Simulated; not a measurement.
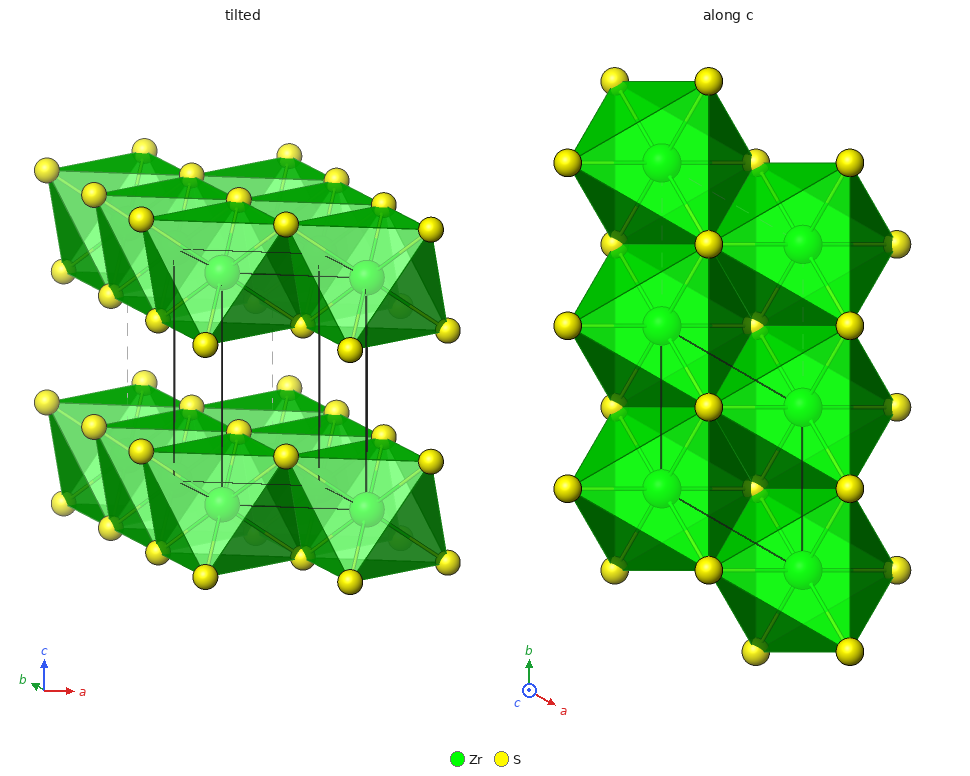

The figure gives a polyhedral picture of the atoms, viewed slightly off an axis and along the c axis. One conventional unit cell is drawn solid; the view covers 1×2×1 cells. Some atoms of the next cells are drawn as well. Cell: a = 3.630 Å, b = 3.630 Å, c = 5.792 Å, α = 90.00°, β = 90.00°, γ = 120.00°.

Notes on the structure:

- The solid is ZrS$_{2}$.
- The structure has P-3m1 (No. 164) symmetry and a primitive hexagonal lattice.
- Prototype: cadmium iodide (CdI₂, 1T) type.
- Cell content 1 Zr, 2 S; Z = 1.
- The polyhedra are ZrS6 octahedra; they share edges.
- Zr is coordinated by six S in an octahedral arrangement at about 2.5 Å. Around each S lie three Zr in a trigonal pyramidal arrangement at about 2.5 Å. Not all metal-metal contacts are counted.
- The bonds build ZrS2 layers parallel to (001).

The structure was taken from a structure as deposited in the Crystallography Open Database. The cell was then strained or its atoms displaced on purpose. A calculation with the program used it as input.

Time and hardware: the run behind this (3 atoms in its input) took 3.6 s of wall time on one thread of Intel Xeon Platinum 8488C (Sapphire Rapids), with a peak memory of 0.45 GiB. The host was shared, and the program was a development build.
